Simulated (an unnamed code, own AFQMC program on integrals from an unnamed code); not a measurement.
# TiC₃NH₉ClF (singlet): quantum Monte Carlo beside coupled cluster, def2-SVP

Aim: compute TiC₃NH₉ClF (singlet) with auxiliary-field quantum Monte Carlo on the same integrals as coupled cluster, and set the energies side by side.

Method: def2-SVP, frozen cores; program: unnamed code, Gaussian basis, and an in-house AFQMC program on its integrals; all values are calculated.

To be run: PBE (unrestricted); CCSD(T) on RHF; CCSD(T) on RHF; r2SCAN (unrestricted); PBE0 (unrestricted); B3LYP (unrestricted); wB97M-V (unrestricted); B2PLYP (unrestricted); CCSD(T) on RHF; PBE (unrestricted); r2SCAN (unrestricted); PBE0 (unrestricted); B3LYP (unrestricted); wB97M-V (unrestricted); B2PLYP (unrestricted); Phaseless AFQMC, CISD trial on RHF; UHF.

16 further runs of the same task are left out: 1 that didn't finish, 15 set aside as unsound or not needed. Runs told in other sessions of the task aren't counted.

## 1. The geometry

The geometry is a PBE0/def2-SVP stationary point (not a proven minimum).

16 atoms, charge 0, spin multiplicity 1.

Atoms are counted from 1 here; the program's logs count them from 0.

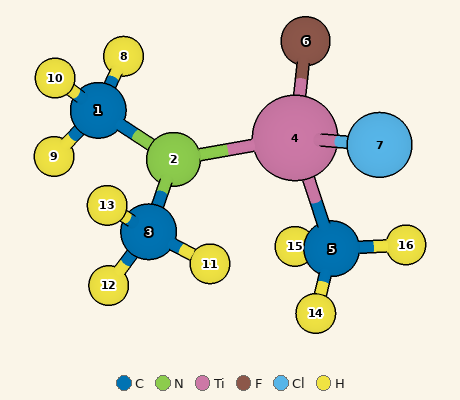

The structure; colours as in the key; atoms are numbered from 1 in the order of the file.

## 2. PBE (unrestricted)

in.yaml reads:

```yaml
crystal:
  periodic: [false, false, false]
  atoms:
    - {symbol: C, position_ang: [1.178115, 0.068874, 1.620085]}
    - {symbol: N, position_ang: [0.681358, -0.119222, 0.280059]}
    - {symbol: C, position_ang: [0.896996, -1.429048, -0.285192]}
    - {symbol: Ti, position_ang: [-0.207568, 1.149211, -0.711536]}
    - {symbol: C, position_ang: [-2.143646, 0.457563, -0.700446]}
    - {symbol: F, position_ang: [-0.196122, 2.667115, 0.147638]}
    - {symbol: Cl, position_ang: [0.440015, 1.154909, -2.835344]}
    - {symbol: H, position_ang: [0.980196, 1.094356, 1.964720]}
    - {symbol: H, position_ang: [0.695784, -0.630999, 2.328160]}
    - {symbol: H, position_ang: [2.269515, -0.104337, 1.670562]}
    - {symbol: H, position_ang: [0.521866, -1.474130, -1.319592]}
    - {symbol: H, position_ang: [0.379343, -2.210689, 0.301934]}
    - {symbol: H, position_ang: [1.973993, -1.679443, -0.314380]}
    - {symbol: H, position_ang: [-2.203890, -0.576741, -1.075715]}
    - {symbol: H, position_ang: [-2.544297, 0.495113, 0.326137]}
    - {symbol: H, position_ang: [-2.744657, 1.114767, -1.352790]}
basis:
  gaussian: {orbitals: def2-SVP}
magnetization: {spin_polarized: true, initial_magnetization: 0}
hamiltonian: {xc: {name: PBE}}
output: {orbitals: {seedname: orbitals}}
```

Started as:

```bash
$ dft run in.yaml --threads 2 --pin off --events-out ev --progress --plain --max-ram 16640MiB --backend cpu
```

Output:

```text
Functional definition: PBE
  name "PBE"
  cite "Perdew, Burke & Ernzerhof, Phys. Rev. Lett. 77, 3865 (1996) doi:10.1103/PhysRevLett.77.3865"
  parent pbe
  parameter kappa = 0.804
  parameter beta = 0.06672455060314922
  exchange = pbe_x(kappa = kappa, mu = beta*pi^2/3)
  correlation = pbe_c(beta = beta)
1891 factors; their error is unknown
mean field evaluation 1: about -43055.2053 eV, gradient 6.5e1 eV
mean field evaluation 2: about -42711.8808 eV, gradient 2.9e2 eV
mean field evaluation 4: about -43043.9344 eV, gradient 9.3e1 eV
mean field evaluation 8: about -43075.1885 eV, gradient 1.5e0 eV
mean field evaluation 16: about -43075.1179 eV, gradient 1.2e-2 eV
mean field -43075.11790753 eV, -1582.9813857383 hartree, gradient 1.0e-5 eV, S^2 0.000000; 0 other end points of the search recorded, 0 dependent functions left out
reference -43075.11799921 eV, -1582.9813891073 hartree; 41, 41 occupied and 123, 123 virtual orbitals, 1891 factors
Total energy: -43075.11799921 eV, -1582.9813891073 hartree
```

It took 6 s on 2 threads of AMD EPYC 7R13 (Zen 3), shared host; peak memory 0.73 GiB.

From the report: ⟨S²⟩ of the determinant 0.000 (pure singlet: 0.00).

## 3. CCSD(T) on RHF

Edit in.yaml of step 2 so:

```diff
@@ -21,4 +21,3 @@
   gaussian: {orbitals: def2-SVP}
-magnetization: {spin_polarized: true, initial_magnetization: 0}
-hamiltonian: {xc: {name: PBE}}
-output: {orbitals: {seedname: orbitals}}
+magnetization: {spin_polarized: false}
+correlation: {method: ccsd_t, electrons: outside_noble_gas, hamiltonian_folder: ham}
```

Started as:

```bash
$ dft run in.yaml --threads 2 --pin off --events-out ev --progress --plain --max-ram 49920MiB --backend cuda --devices 0, --max-vram 37GiB
```

Output, cut to the lines that bear on the results:

```text
Functional definition: HF
  name "HF"
  cite "Fock, Z. Phys. 61, 126 (1930) doi:10.1007/BF01340294"
  parent pbe
[...]
1686 factors; integrals over basis functions are off by at most 1.4e-3 eV
[...]
mean field -43002.43553544 eV, -1580.3103578298 hartree, gradient 3.0e-6 eV, S^2 0.000000; 0 other end points of the search recorded, 0 dependent functions left out
19 core orbitals not correlated: weight in the atoms' cores, before any rotation towards them, 0.977 or more for the frozen orbitals, at most 0.021 for the correlated occupied ones
reference -43002.43553544 eV, -1580.3103578298 hartree; 22, 22 occupied and 123, 123 virtual orbitals, 1686 factors
second order -29.27101620 eV of doubles, -0.00000000 eV of singles
cycle   1  -29.36273900 eV  change   -9.2e-2 eV  update   2.3e-1
[...]
cycle  12  -30.67856293 eV  change    2.0e-5 eV  update   3.2e-5
perturbative correction -1.24383938 eV, -0.0457102539 hartree
Total energy: -43034.35793775 eV, -1581.4834844768 hartree
```

Wall time 6 s (1 × NVIDIA H100 80GB HBM3 with 2 threads of AMD EPYC 7R13 (Zen 3), shared host); peak host memory 0.77 GiB.

From the report: correlation -31.9224 eV; T1 0.022; largest double amplitude 0.06.

This run also writes the integrals to the folder ham.

## 4. CCSD(T) on RHF

Edit in.yaml of step 3 so:

```diff
@@ -20,4 +20,4 @@
 basis:
-  gaussian: {orbitals: def2-SVP}
+  gaussian: {orbitals: def2-TZVPP}
 magnetization: {spin_polarized: false}
-correlation: {method: ccsd_t, electrons: outside_noble_gas, hamiltonian_folder: ham}
+correlation: {method: ccsd_t, electrons: outside_noble_gas}
```

The command is unchanged.

Output, cut to the lines that bear on the results:

```text
Functional definition: HF
  name "HF"
  cite "Fock, Z. Phys. 61, 126 (1930) doi:10.1007/BF01340294"
  parent pbe
[...]
2357 factors; integrals over basis functions are off by at most 1.1e-3 eV
[...]
mean field -43018.73678115 eV, -1580.9094175603 hartree, gradient 2.6e-6 eV, S^2 0.000000; 0 other end points of the search recorded, 0 dependent functions left out
19 core orbitals not correlated: weight in the atoms' cores, before any rotation towards them, 0.971 or more for the frozen orbitals, at most 0.026 for the correlated occupied ones
reference -43018.73678115 eV, -1580.9094175603 hartree; 22, 22 occupied and 346, 346 virtual orbitals, 2357 factors
second order -36.93135926 eV of doubles, -0.00000000 eV of singles
cycle   1  -36.60476919 eV  change    3.3e-1 eV  update   2.2e-1
[...]
cycle  12  -38.01564731 eV  change    5.3e-5 eV  update   3.1e-5
perturbative correction -1.89363324 eV, -0.0695897381 hartree
Total energy: -43058.64606171 eV, -1582.3760565692 hartree
```

It took 11 s on 1 × NVIDIA H100 80GB HBM3 with 2 threads of AMD EPYC 7R13 (Zen 3), shared host; peak host memory 1.7 GiB.

From the report: correlation -39.9093 eV; T1 0.020; largest double amplitude 0.05.

## 5. r2SCAN (unrestricted)

Edit in.yaml of step 4 so:

```diff
@@ -20,4 +20,4 @@
 basis:
-  gaussian: {orbitals: def2-TZVPP}
-magnetization: {spin_polarized: false}
-correlation: {method: ccsd_t, electrons: outside_noble_gas}
+  gaussian: {orbitals: def2-SVP}
+magnetization: {spin_polarized: true, initial_magnetization: 0}
+hamiltonian: {xc: {name: r2SCAN}}
```

Started as:

```bash
$ dft run in.yaml --threads 2 --pin off --events-out ev --progress --plain --max-ram 16640MiB --backend cpu
```

Output:

```text
Functional definition: r2SCAN
  name "r2SCAN"
  cite "Furness, Kaplan, Ning, Perdew & Sun, J. Phys. Chem. Lett. 11, 8208 (2020) doi:10.1021/acs.jpclett.0c02405"
  cite "Furness, Kaplan, Ning, Perdew & Sun, J. Phys. Chem. Lett. 11, 9248 (2020) doi:10.1021/acs.jpclett.0c03077"
  parent r2scan
  parameter k0 = 0.174
  parameter k1 = 0.065
  parameter a1 = 4.9479
  exchange = r2scan_x(k0 = k0, k1 = k1, a1 = a1)
  correlation = r2scan_c
1891 factors; their error is unknown
mean field evaluation 1: about -43072.8290 eV, gradient 6.0e1 eV
mean field evaluation 2: about -42742.2810 eV, gradient 2.9e2 eV
mean field evaluation 4: about -43077.3043 eV, gradient 5.6e1 eV
mean field evaluation 8: about -43089.8536 eV, gradient 4.9e-1 eV
mean field evaluation 16: about -43089.7765 eV, gradient 2.4e-3 eV
mean field -43089.77647147 eV, -1583.5200780269 hartree, gradient 8.2e-5 eV, S^2 0.000000; 0 other end points of the search recorded, 0 dependent functions left out
reference -43089.77651775 eV, -1583.5200797278 hartree; 41, 41 occupied and 123, 123 virtual orbitals, 1891 factors
Total energy: -43089.77651775 eV, -1583.5200797278 hartree
```

Wall time 13 s (2 threads of AMD EPYC 7R13 (Zen 3), shared host); peak memory 0.73 GiB.

From the report: ⟨S²⟩ of the determinant 0.000 (pure singlet: 0.00).

## 6. PBE0 (unrestricted)

Edit in.yaml of step 5 so:

```diff
@@ -22,2 +22,3 @@
 magnetization: {spin_polarized: true, initial_magnetization: 0}
-hamiltonian: {xc: {name: r2SCAN}}
+hamiltonian: {xc: {name: PBE0}}
+output: {orbitals: {seedname: orbitals}}
```

Same command.

Output:

```text
Functional definition: PBE0
  name "PBE0"
  cite "Adamo & Barone, J. Chem. Phys. 110, 6158 (1999) doi:10.1063/1.478522"
  cite "Perdew, Burke & Ernzerhof, Phys. Rev. Lett. 77, 3865 (1996) doi:10.1103/PhysRevLett.77.3865"
  parent pbe
  parameter a = 0.25
  parameter kappa = 0.804
  parameter beta = 0.06672455060314922
  exchange = (1 - a)*pbe_x(kappa = kappa, mu = beta*pi^2/3) + a*exact_x
  correlation = pbe_c(beta = beta)
1686 factors; integrals over basis functions are off by at most 1.4e-3 eV
mean field evaluation 1: about -43062.1284 eV, gradient 5.6e1 eV
mean field evaluation 2: about -42854.3632 eV, gradient 2.5e2 eV
mean field evaluation 4: about -43074.6414 eV, gradient 2.1e1 eV
mean field evaluation 8: about -43076.9087 eV, gradient 1.3e0 eV
mean field evaluation 16: about -43076.9184 eV, gradient 1.9e-3 eV
mean field -43076.91835552 eV, -1583.0475509815 hartree, gradient 2.4e-5 eV, S^2 0.000000; 0 other end points of the search recorded, 0 dependent functions left out
reference -43076.91842464 eV, -1583.0475535214 hartree; 41, 41 occupied and 123, 123 virtual orbitals, 1686 factors
Total energy: -43076.91842464 eV, -1583.0475535214 hartree
```

Wall time 10 s (2 threads of AMD EPYC 7R13 (Zen 3), shared host); peak memory 0.82 GiB.

From the report: ⟨S²⟩ of the determinant 0.000 (pure singlet: 0.00).

## 7. B3LYP (unrestricted)

Edit in.yaml of step 6 so:

```diff
@@ -22,3 +22,2 @@
 magnetization: {spin_polarized: true, initial_magnetization: 0}
-hamiltonian: {xc: {name: PBE0}}
-output: {orbitals: {seedname: orbitals}}
+hamiltonian: {xc: {name: B3LYP}}
```

The command is unchanged.

Output, cut to the lines that bear on the results:

```text
Functional definition: B3LYP
  name "B3LYP"
  cite "Stephens, Devlin, Chabalowski & Frisch, J. Phys. Chem. 98, 11623 (1994) doi:10.1021/j100096a001"
  cite "Becke, Phys. Rev. A 38, 3098 (1988) doi:10.1103/PhysRevA.38.3098"
  cite "Lee, Yang & Parr, Phys. Rev. B 37, 785 (1988) doi:10.1103/PhysRevB.37.785"
  cite "Vosko, Wilk & Nusair, Can. J. Phys. 58, 1200 (1980) doi:10.1139/p80-159"
[...]
1686 factors; integrals over basis functions are off by at most 1.4e-3 eV
[...]
mean field -43095.82858547 eV, -1583.7424891141 hartree, gradient 8.7e-5 eV, S^2 0.000000; 0 other end points of the search recorded, 0 dependent functions left out
reference -43095.82896146 eV, -1583.7425029316 hartree; 41, 41 occupied and 123, 123 virtual orbitals, 1686 factors
Total energy: -43095.82896146 eV, -1583.7425029316 hartree
```

Wall time 9 s (2 threads of AMD EPYC 7R13 (Zen 3), shared host); peak memory 0.82 GiB.

From the report: ⟨S²⟩ of the determinant 0.000 (pure singlet: 0.00).

## 8. wB97M-V (unrestricted)

Edit in.yaml of step 7 so:

```diff
@@ -22,2 +22,3 @@
 magnetization: {spin_polarized: true, initial_magnetization: 0}
-hamiltonian: {xc: {name: B3LYP}}
+hamiltonian: {xc: {name: wB97M-V}}
+output: {orbitals: {seedname: orbitals}}
```

Same command.

Output, cut to the lines that bear on the results:

```text
Functional definition: wB97M-V
  name "wB97M-V"
  cite "Mardirossian & Head-Gordon, J. Chem. Phys. 144, 214110 (2016) doi:10.1063/1.4952647"
  cite "Becke, J. Chem. Phys. 107, 8554 (1997) doi:10.1063/1.475007"
  cite "Vydrov & Van Voorhis, J. Chem. Phys. 133, 244103 (2010) doi:10.1063/1.3521275"
  # Of w^i u^j: cxij and so on, Table III.
[...]
  gx(w, u) = 1 - cx + cx01*u + cx10*w
  gss(w, u) = css00 + css04*u^4 + css10*w + css20*w^2 + css43*w^4*u^3
  gos(w, u) = cos00 + cos10*w + (cos20 + cos21*u)*w^2 + (cos60 + cos61*u)*w^6
[...]
      + integral(e_c_pw_mod_opposite_spin*gos(b97_w_opposite, b97_u_opposite)) + vv10(b, c)
1686 factors; integrals over basis functions are off by at most 1.4e-3 eV
410 factors; integrals over basis functions are off by at most 2.1e-5 eV
[...]
mean field -43089.02661090 eV, -1583.4925211595 hartree, gradient 4.3e-5 eV, S^2 0.000000; 0 other end points of the search recorded, 0 dependent functions left out
reference -43089.02671913 eV, -1583.4925251368 hartree; 41, 41 occupied and 123, 123 virtual orbitals, 1686 factors
Total energy: -43089.02671913 eV, -1583.4925251368 hartree
```

Run time: 33 s. Hardware: 2 threads of AMD EPYC 7R13 (Zen 3), shared host; peak memory 1.3 GiB.

From the report: ⟨S²⟩ of the determinant 0.000 (pure singlet: 0.00).

## 9. B2PLYP (unrestricted)

Edit in.yaml of step 8 so:

```diff
@@ -22,3 +22,3 @@
 magnetization: {spin_polarized: true, initial_magnetization: 0}
-hamiltonian: {xc: {name: wB97M-V}}
-output: {orbitals: {seedname: orbitals}}
+hamiltonian: {xc: {name: B2PLYP}}
+correlation: {electrons: outside_noble_gas}
```

Launched as before.

Output, cut to the lines that bear on the results:

```text
Functional definition: B2PLYP
  name "B2PLYP"
  cite "Grimme, J. Chem. Phys. 124, 034108 (2006) doi:10.1063/1.2148954"
  cite "Becke, Phys. Rev. A 38, 3098 (1988) doi:10.1103/PhysRevA.38.3098"
  cite "Lee, Yang & Parr, Phys. Rev. B 37, 785 (1988) doi:10.1103/PhysRevB.37.785"
[...]
1686 factors; integrals over basis functions are off by at most 1.4e-3 eV
[...]
mean field -43066.26060776 eV, -1582.6558859753 hartree, gradient 1.5e-6 eV, S^2 0.000000; 2 other end points of the search recorded, 0 dependent functions left out
19 core orbitals not correlated: weight in the atoms' cores, before any rotation towards them, 0.980 or more for the frozen orbitals, at most 0.018 for the correlated occupied ones
reference -43066.26084182 eV, -1582.6558945770 hartree; 22, 22 occupied and 123, 123 virtual orbitals, 1686 factors
second order -37.11192925 eV of doubles, -0.00000000 eV of singles
Total energy: -43076.28106272 eV, -1583.0241309030 hartree
```

Wall time 21 s (2 threads of AMD EPYC 7R13 (Zen 3), shared host); peak memory 0.89 GiB.

From the report: ⟨S²⟩ of the determinant 0.000 (pure singlet: 0.00).

## 10. CCSD(T) on RHF

Edit in.yaml of step 9 so:

```diff
@@ -20,5 +20,4 @@
 basis:
-  gaussian: {orbitals: def2-SVP}
-magnetization: {spin_polarized: true, initial_magnetization: 0}
-hamiltonian: {xc: {name: B2PLYP}}
-correlation: {electrons: outside_noble_gas}
+  gaussian: {orbitals: "def2-QZVPP.json"}
+magnetization: {spin_polarized: false}
+correlation: {method: ccsd_t, electrons: outside_noble_gas}
```

Started as:

```bash
$ dft run in.yaml --threads 2 --pin off --events-out ev --progress --plain --max-ram 49920MiB --backend cuda --devices 0, --max-vram 37GiB
```

Output, cut to the lines that bear on the results:

```text
Functional definition: HF
  name "HF"
  cite "Fock, Z. Phys. 61, 126 (1930) doi:10.1007/BF01340294"
  parent pbe
[...]
4341 factors; integrals over basis functions are off by at most 8.7e-4 eV
[...]
mean field -43019.84104297 eV, -1580.9499984337 hartree, gradient 2.4e-6 eV, S^2 0.000000; 0 other end points of the search recorded, 0 dependent functions left out
19 core orbitals not correlated: weight in the atoms' cores, before any rotation towards them, 0.971 or more for the frozen orbitals, at most 0.026 for the correlated occupied ones
reference -43019.84104297 eV, -1580.9499984337 hartree; 22, 22 occupied and 677, 677 virtual orbitals, 4341 factors
second order -39.56902570 eV of doubles, -0.00000000 eV of singles
cycle   1  -38.84815916 eV  change    7.2e-1 eV  update   2.2e-1
[...]
cycle  14  -40.28835777 eV  change    1.0e-5 eV  update   6.3e-6
perturbative correction -2.08379442 eV, -0.0765780324 hartree
Total energy: -43062.21319516 eV, -1582.5071463055 hartree
```

It took 10 min on 1 × NVIDIA H100 80GB HBM3 with 2 threads of AMD EPYC 7R13 (Zen 3), shared host; peak host memory 6 GiB.

From the report: correlation -42.3722 eV; T1 0.020; largest double amplitude 0.04.

## 11. PBE (unrestricted)

Edit in.yaml of step 10 so:

```diff
@@ -20,4 +20,5 @@
 basis:
-  gaussian: {orbitals: "def2-QZVPP.json"}
-magnetization: {spin_polarized: false}
-correlation: {method: ccsd_t, electrons: outside_noble_gas}
+  gaussian: {orbitals: def2-TZVP}
+magnetization: {spin_polarized: true, initial_magnetization: 0}
+hamiltonian: {xc: {name: PBE}}
+output: {orbitals: {seedname: orbitals}}
```

Launched as before.

Output:

```text
Functional definition: PBE
  name "PBE"
  cite "Perdew, Burke & Ernzerhof, Phys. Rev. Lett. 77, 3865 (1996) doi:10.1103/PhysRevLett.77.3865"
  parent pbe
  parameter kappa = 0.804
  parameter beta = 0.06672455060314922
  exchange = pbe_x(kappa = kappa, mu = beta*pi^2/3)
  correlation = pbe_c(beta = beta)
1916 factors; their error is unknown
mean field evaluation 1: about -43065.5982 eV, gradient 7.5e1 eV
mean field evaluation 2: about -42886.9134 eV, gradient 2.2e2 eV
mean field evaluation 4: about -43067.3441 eV, gradient 8.8e1 eV
mean field evaluation 8: about -43091.1046 eV, gradient 1.6e0 eV
mean field evaluation 16: about -43091.0765 eV, gradient 2.1e-2 eV
mean field -43091.07652555 eV, -1583.5678541333 hartree, gradient 3.1e-5 eV, S^2 0.000000; 0 other end points of the search recorded, 0 dependent functions left out
reference -43091.07658480 eV, -1583.5678563107 hartree; 41, 41 occupied and 250, 250 virtual orbitals, 1916 factors
Total energy: -43091.07658480 eV, -1583.5678563107 hartree
```

Run time: 6 s. Hardware: 1 × NVIDIA H100 80GB HBM3 with 2 threads of AMD EPYC 7R13 (Zen 3), shared host; peak host memory 0.9 GiB.

From the report: ⟨S²⟩ of the determinant 0.000 (pure singlet: 0.00).

## 12. r2SCAN (unrestricted)

Edit in.yaml of step 11 so:

```diff
@@ -22,3 +22,2 @@
 magnetization: {spin_polarized: true, initial_magnetization: 0}
-hamiltonian: {xc: {name: PBE}}
-output: {orbitals: {seedname: orbitals}}
+hamiltonian: {xc: {name: r2SCAN}}
```

Same command.

Output:

```text
Functional definition: r2SCAN
  name "r2SCAN"
  cite "Furness, Kaplan, Ning, Perdew & Sun, J. Phys. Chem. Lett. 11, 8208 (2020) doi:10.1021/acs.jpclett.0c02405"
  cite "Furness, Kaplan, Ning, Perdew & Sun, J. Phys. Chem. Lett. 11, 9248 (2020) doi:10.1021/acs.jpclett.0c03077"
  parent r2scan
  parameter k0 = 0.174
  parameter k1 = 0.065
  parameter a1 = 4.9479
  exchange = r2scan_x(k0 = k0, k1 = k1, a1 = a1)
  correlation = r2scan_c
1916 factors; their error is unknown
mean field evaluation 1: about -43084.5983 eV, gradient 6.9e1 eV
mean field evaluation 2: about -42881.0624 eV, gradient 2.5e2 eV
mean field evaluation 4: about -43089.5457 eV, gradient 7.1e1 eV
mean field evaluation 8: about -43105.6132 eV, gradient 6.4e-1 eV
mean field evaluation 16: about -43105.5801 eV, gradient 3.9e-3 eV
mean field -43105.58008196 eV, -1584.1008500003 hartree, gradient 6.4e-5 eV, S^2 0.000000; 0 other end points of the search recorded, 0 dependent functions left out
reference -43105.58010200 eV, -1584.1008507368 hartree; 41, 41 occupied and 250, 250 virtual orbitals, 1916 factors
Total energy: -43105.58010200 eV, -1584.1008507368 hartree
```

Wall time 7 s (1 × NVIDIA H100 80GB HBM3 with 2 threads of AMD EPYC 7R13 (Zen 3), shared host); peak host memory 0.99 GiB.

From the report: ⟨S²⟩ of the determinant 0.000 (pure singlet: 0.00).

## 13. PBE0 (unrestricted)

Edit in.yaml of step 12 so:

```diff
@@ -22,2 +22,3 @@
 magnetization: {spin_polarized: true, initial_magnetization: 0}
-hamiltonian: {xc: {name: r2SCAN}}
+hamiltonian: {xc: {name: PBE0}}
+output: {orbitals: {seedname: orbitals}}
```

Launched as before.

Output:

```text
Functional definition: PBE0
  name "PBE0"
  cite "Adamo & Barone, J. Chem. Phys. 110, 6158 (1999) doi:10.1063/1.478522"
  cite "Perdew, Burke & Ernzerhof, Phys. Rev. Lett. 77, 3865 (1996) doi:10.1103/PhysRevLett.77.3865"
  parent pbe
  parameter a = 0.25
  parameter kappa = 0.804
  parameter beta = 0.06672455060314922
  exchange = (1 - a)*pbe_x(kappa = kappa, mu = beta*pi^2/3) + a*exact_x
  correlation = pbe_c(beta = beta)
1981 factors; their error is unknown
mean field evaluation 1: about -43075.8575 eV, gradient 6.3e1 eV
mean field evaluation 2: about -42921.1128 eV, gradient 2.4e2 eV
mean field evaluation 4: about -43090.0577 eV, gradient 2.6e1 eV
mean field evaluation 8: about -43092.5516 eV, gradient 1.2e-1 eV
mean field evaluation 16: about -43092.7077 eV, gradient 3.9e-3 eV
mean field -43092.70770563 eV, -1583.6277988957 hartree, gradient 2.9e-5 eV, S^2 0.000000; 0 other end points of the search recorded, 0 dependent functions left out
reference -43092.70774848 eV, -1583.6278004701 hartree; 41, 41 occupied and 250, 250 virtual orbitals, 1981 factors
Total energy: -43092.70774848 eV, -1583.6278004701 hartree
```

It took 9.5 s on 1 × NVIDIA H100 80GB HBM3 with 2 threads of AMD EPYC 7R13 (Zen 3), shared host; peak host memory 0.91 GiB.

From the report: ⟨S²⟩ of the determinant 0.000 (pure singlet: 0.00).

(Part 1 of 2 ends here.)
